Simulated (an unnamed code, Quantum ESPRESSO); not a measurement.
**Lattice dynamics of AlN (F-43m) in two programs**

Aim: the phonon dispersion of AlN (F-43m), checked by a second program.

Calculated with Quantum ESPRESSO 7.5; DFT PBE, scalar-relativistic, plane waves, GBRV ultrasoft pseudopotentials.

## 1. Starting point

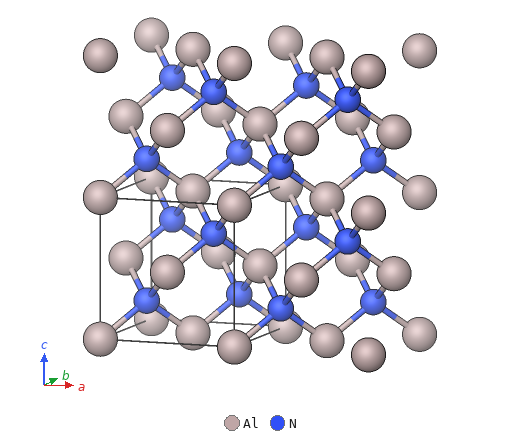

The starting structure, seen slightly off an axis (aluminium light grey, nitrogen blue). 2×1×2 cells are drawn. This picture shows the conventional cell, with its axes. Bonds to atoms that aren't drawn are left out. Some periodic images of atoms are drawn too.

## 2. A probe with smearing

A cheap run with smearing and empty bands tells whether the crystal has a gap, which decides between fixed occupations and smearing later on.

probe.in reads:

```
&control
   calculation = 'scf'
   prefix = 'x'
   outdir = './tmp'
   pseudo_dir = './pseudo'
   tprnfor = .true.
   tstress = .true.
   verbosity = 'high'
/
&system
   ibrav = 2
   celldm(1) = 8.25429937
   nat = 2
   ntyp = 2
   ecutwfc = 45.0
   ecutrho = 270.0
   occupations = 'smearing'
   smearing = 'gaussian'
   degauss = 0.01
/
&electrons
   conv_thr = 1.0d-07
   mixing_beta = 0.7
   electron_maxstep = 100
/
ATOMIC_SPECIES
 Al     26.9815  Al.upf
 N      14.0070  N.upf
ATOMIC_POSITIONS crystal
 Al     0.000000000   0.000000000   0.000000000
 N      0.750000000   0.750000000   0.750000000
K_POINTS automatic
 8 8 8 0 0 0
```

The run is started by

```sh
$ OMP_NUM_THREADS=1 mpirun -n 2 pw.x -nk 2 -in probe.in > probe.out
```

The log of the run:

```text
[banners, grids, parts of the stress and lines that vanish by symmetry left out]
Program PWSCF v.7.5
     bravais-lattice index     =            2
     lattice parameter (alat)  =       8.2543  a.u.
[...]
kinetic-energy cutoff     =      45.0000  Ry
     charge density cutoff     =     270.0000  Ry
     scf convergence threshold =      1.0E-07
[...]
Exchange-correlation= SLA  PW   PBE  PBE
                           (   1   4   3   4   0   0   0)
[...]
24 Sym. Ops. (no inversion) found
[...]
(     0          1          0      )
                  (     0          0          1      )
[...]
(  0.0000000  1.0000000  0.0000000 )
                  (  0.0000000  0.0000000  1.0000000 )
[...]
(     1          0         -1      )
                  (     0          0         -1      )
[...]
(  0.0000000  1.0000000  0.0000000 )
[...]
(    -1          0          1      )
                  (    -1          0          0      )
[...]
(  0.0000000  0.0000000  1.0000000 )
                  (  0.0000000 -1.0000000  0.0000000 )
[...]
number of k points=    29  Gaussian smearing, width (Ry)=  0.0100
[...]
End of self-consistent calculation
[...]
the Fermi energy is     9.3502 ev
!    total energy              =     -27.04705338 Ry
[...]
convergence has been achieved in   8 iterations
[...]
atom    1 type  1   force =     0.00000000    0.00000000   -0.00000000
     atom    2 type  2   force =     0.00000000    0.00000000   -0.00000000
[...]
Total force =     0.000000     Total SCF correction =     0.000000
[...]
total   stress  (Ry/bohr**3)                   (kbar)     P=       53.54
[...]
XML data file, charge density, pseudopotentials, collected wavefunctions

   JOB DONE.
```

Run time: 2.1 s. Hardware: 2 MPI ranks of Intel Xeon Platinum 8488C (Sapphire Rapids), shared host; 3.7 s of CPU time.

Numbers from this step:

```
volume per atom   : 10.42 Å³
pressure          : 5.354 GPa
gap on the k-mesh : 3.312 eV
```

A gap of 3.3 eV opens on this mesh, so the crystal is taken as an insulator; the start stands at 5.4 GPa.

## 3. Relaxing the cell and atoms

The relaxation runs at a cutoff a fifth above that of the response, since stress converges more slowly with the basis than frequencies do. Forces and stress are brought to rest with tight thresholds.

relax.in reads:

```
&control
   calculation = 'vc-relax'
   prefix = 'x'
   outdir = './tmp'
   pseudo_dir = './pseudo'
   tprnfor = .true.
   tstress = .true.
   forc_conv_thr = 2.0d-05
   etot_conv_thr = 1.0d-07
   nstep = 40
/
&system
   ibrav = 2
   celldm(1) = 8.25429937
   nat = 2
   ntyp = 2
   ecutwfc = 54
   ecutrho = 324.0
   occupations = 'fixed'
   nbnd = 6
/
&electrons
   conv_thr = 1.0d-11
   mixing_beta = 0.7
   electron_maxstep = 100
/
&ions
/
&cell
   press_conv_thr = 0.2
/
ATOMIC_SPECIES
 Al     26.9815  Al.upf
 N      14.0070  N.upf
ATOMIC_POSITIONS crystal
 Al     0.000000000   0.000000000   0.000000000
 N      0.750000000   0.750000000   0.750000000
K_POINTS automatic
 8 8 8 0 0 0
```

The run is started by

```sh
$ OMP_NUM_THREADS=1 mpirun -n 2 pw.x -nk 2 -in relax.in > relax.out
```

The log of the run:

```text
[banners, grids, parts of the stress and lines that vanish by symmetry left out]
[banner, memory and clock lines left out]
Program PWSCF v.7.5

[...]
kinetic-energy cutoff     =      54.0000  Ry
     charge density cutoff     =     324.0000  Ry
     scf convergence threshold =      1.0E-11
[...]
energy convergence thresh.=      1.0E-07
     force convergence thresh. =      2.0E-05
     press convergence thresh. =      2.0E-01
     Exchange-correlation= SLA  PW   PBE  PBE
                           (   1   4   3   4   0   0   0)
[...]
24 Sym. Ops. (no inversion) found
[...]
number of k points=    29
[...]
End of self-consistent calculation
[...]
highest occupied, lowest unoccupied level (ev):     6.9634   10.2755
!    total energy              =     -27.04731948 Ry
[...]
convergence has been achieved in  13 iterations
[...]
atom    1 type  1   force =    -0.00000000    0.00000000   -0.00000000
     atom    2 type  2   force =     0.00000000    0.00000000    0.00000000
     Total force =     0.000000     Total SCF correction =     0.000000
[...]
total   stress  (Ry/bohr**3)                   (kbar)     P=       52.45
[...]
number of bfgs steps    =   0
[...]
CELL_PARAMETERS (alat=  8.25429937)
[...]
ATOMIC_POSITIONS (crystal)
Al              -0.0000000000       -0.0000000000        0.0000000000
N                0.7500000000        0.7500000000        0.7500000000
[...]
New effective cutoffs (rho, wfc):  316.49   53.05
[...]
End of self-consistent calculation
[...]
highest occupied, lowest unoccupied level (ev):     6.6885    9.9868
!    total energy              =     -27.04796042 Ry
[...]
convergence has been achieved in   8 iterations
[...]
atom    1 type  1   force =     0.00000000    0.00000000    0.00000000
     atom    2 type  2   force =     0.00000000    0.00000000    0.00000000
     Total force =     0.000000     Total SCF correction =     0.000000
[...]
total   stress  (Ry/bohr**3)                   (kbar)     P=       -1.57
[...]
number of bfgs steps    =   1
[...]
CELL_PARAMETERS (alat=  8.25429937)
[...]
ATOMIC_POSITIONS (crystal)
Al              -0.0000000000       -0.0000000000        0.0000000000
N                0.7500000000        0.7500000000        0.7500000000
[...]
New effective cutoffs (rho, wfc):  316.66   53.07
[...]
End of self-consistent calculation
[...]
highest occupied, lowest unoccupied level (ev):     6.6965    9.9953
!    total energy              =     -27.04796105 Ry
[...]
convergence has been achieved in   7 iterations
[...]
atom    1 type  1   force =     0.00000000   -0.00000000    0.00000000
     atom    2 type  2   force =     0.00000000    0.00000000   -0.00000000
     Total force =     0.000000     Total SCF correction =     0.000000
[...]
total   stress  (Ry/bohr**3)                   (kbar)     P=       -0.06
[...]
number of bfgs steps    =   2
[...]
small trust_radius: resetting bfgs history
[...]
CELL_PARAMETERS (alat=  8.25429937)
[...]
ATOMIC_POSITIONS (crystal)
Al               0.0000000000        0.0000000000        0.0000000000
N                0.7500000000        0.7500000000        0.7500000000
[...]
New effective cutoffs (rho, wfc):  316.67   53.07
[...]
End of self-consistent calculation
[...]
highest occupied, lowest unoccupied level (ev):     6.6968    9.9956
!    total energy              =     -27.04796105 Ry
[...]
convergence has been achieved in   5 iterations
[...]
atom    1 type  1   force =     0.00000000    0.00000000    0.00000000
     atom    2 type  2   force =    -0.00000000    0.00000000   -0.00000000
     Total force =     0.000000     Total SCF correction =     0.000000
[...]
total   stress  (Ry/bohr**3)                   (kbar)     P=       -0.00
[...]
bfgs converged in   4 scf cycles and   3 bfgs steps
[...]
End of BFGS Geometry Optimization
     Final enthalpy           =     -27.0479610501 Ry
     File ./tmp/x.bfgs deleted, as requested
[...]
CELL_PARAMETERS (alat=  8.25429937)
[...]
ATOMIC_POSITIONS (crystal)
Al               0.0000000000        0.0000000000        0.0000000000
N                0.7500000000        0.7500000000        0.7500000000
[...]
Final scf calculation at the relaxed structure.
[...]
kinetic-energy cutoff     =      54.0000  Ry
     charge density cutoff     =     324.0000  Ry
     scf convergence threshold =      1.0E-13
[...]
press convergence thresh. =      2.0E-01
     Exchange-correlation= SLA  PW   PBE  PBE
                           (   1   4   3   4   0   0   0)
[...]
24 Sym. Ops. (no inversion) found
[...]
number of k points=    29
[...]
c_bands:  1 eigenvalues not converged
[...]
End of self-consistent calculation
[...]
highest occupied, lowest unoccupied level (ev):     6.6969    9.9956
!    total energy              =     -27.04799159 Ry
[...]
convergence has been achieved in  19 iterations
[...]
atom    1 type  1   force =    -0.00000000    0.00000000   -0.00000000
     atom    2 type  2   force =     0.00000000   -0.00000000    0.00000000
     Total force =     0.000000     Total SCF correction =     0.000000
[...]
total   stress  (Ry/bohr**3)                   (kbar)     P=        0.01
[...]
XML data file, charge density, pseudopotentials, collected wavefunctions
```

It took 9 s on 2 MPI ranks; 18 s of CPU time.

Relaxation path:

```csv
step,energy less that of the first step (eV),largest force (eV/Å),pressure (GPa),volume (Å³)
1,0.0000,0.0000,5.25,20.83
2,-0.0087,0.0000,-0.16,21.40
3,-0.0087,0.0000,-0.01,21.38
4,-0.0087,0.0000,0.00,21.38
5,-0.0091,0.0000,0.00,21.38
```

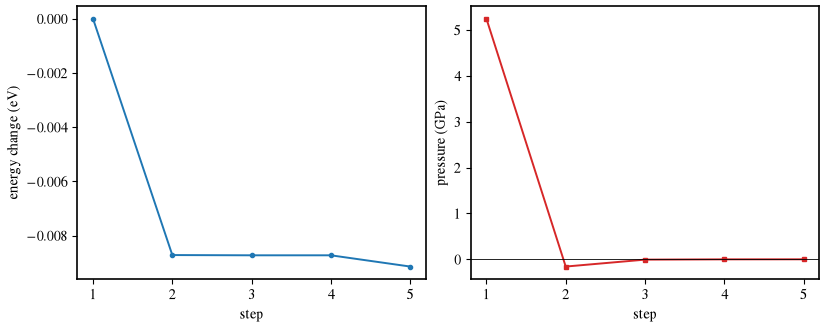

Energy and pressure along the relaxation.

```csv
"conventional cell, symmetrised",before,after,change
a (Å),4.368,4.406,+0.9 %
b (Å),4.368,4.406,+0.9 %
c (Å),4.368,4.406,+0.9 %
volume (Å³/atom),10.42,10.69,+2.6 %
```

The relaxed structure:

```
Al N
1.0
    -2.20287    0.00000    2.20287
     0.00000    2.20287    2.20287
    -2.20287    2.20287    0.00000
Al N
1 1
Direct
  0.00000 0.00000 0.00000
  0.75000 0.75000 0.75000
```

The last row of the table of steps is pw.x's closing run on a basis chosen anew for the final cell, so its energy can jump.

Read from the output:

```
volume per atom   : 10.69 Å³
pressure          : 0.001 GPa
gap on the k-mesh : 3.299 eV
```

The volume changes by +2.6 % from the cell with which this run began.

## 4. Self-consistent run for the response

Perturbation theory inherits every error of the wavefunctions, so the threshold is set near the limit of the arithmetic. With a gap, occupations are fixed, which also allows the response to an electric field.

scf.in reads:

```
&control
   calculation = 'scf'
   prefix = 'x'
   outdir = './tmp'
   pseudo_dir = './pseudo'
   tprnfor = .true.
   tstress = .true.
/
&system
   ibrav = 2
   celldm(1) = 8.32562461
   nat = 2
   ntyp = 2
   ecutwfc = 45.0
   ecutrho = 270.0
   occupations = 'fixed'
   nbnd = 6
/
&electrons
   conv_thr = 1.0d-12
   mixing_beta = 0.7
   electron_maxstep = 100
/
ATOMIC_SPECIES
 Al     26.9815  Al.upf
 N      14.0070  N.upf
ATOMIC_POSITIONS crystal
 Al     0.000000000   0.000000000   0.000000000
 N      0.750000000   0.750000000   0.750000000
K_POINTS automatic
 8 8 8 0 0 0
```

The run is started by

```sh
$ OMP_NUM_THREADS=1 mpirun -n 2 pw.x -nk 2 -in scf.in > scf.out
```

The log of the run:

```text
[banners, grids, parts of the stress and lines that vanish by symmetry left out]
[banner, memory and clock lines left out]
Program PWSCF v.7.5

[...]
kinetic-energy cutoff     =      45.0000  Ry
     charge density cutoff     =     270.0000  Ry
     scf convergence threshold =      1.0E-12
[...]
Exchange-correlation= SLA  PW   PBE  PBE
                           (   1   4   3   4   0   0   0)
[...]
24 Sym. Ops. (no inversion) found
[...]
number of k points=    29
[...]
End of self-consistent calculation
[...]
highest occupied, lowest unoccupied level (ev):     6.6970    9.9957
!    total energy              =     -27.04773156 Ry
[...]
convergence has been achieved in  16 iterations
[...]
atom    1 type  1   force =     0.00000000    0.00000000    0.00000000
     atom    2 type  2   force =    -0.00000000    0.00000000   -0.00000000
     Total force =     0.000000     Total SCF correction =     0.000000
[...]
total   stress  (Ry/bohr**3)                   (kbar)     P=        1.06
[...]
XML data file, charge density, pseudopotentials, collected wavefunctions
```

Elapsed: 2.5 s, on 2 MPI ranks.

Read from the output:

- pressure: 0.1060 GPa

The cell stands at 0.11 GPa, close enough for phonons.

(Part 1 of 4 ends here.)

[Host names and launcher messages were left out of these logs when they were recorded.]

[Logs are printed without paths, hosts, clocks, repeated set-up lines and the standing remarks that a program may print on its own settings, such as how far it seeks lower states.]

[Hosts, paths, dates, database ids (printed as entryN), source tags and the programs' standing remarks are cut or masked in the printed files.]
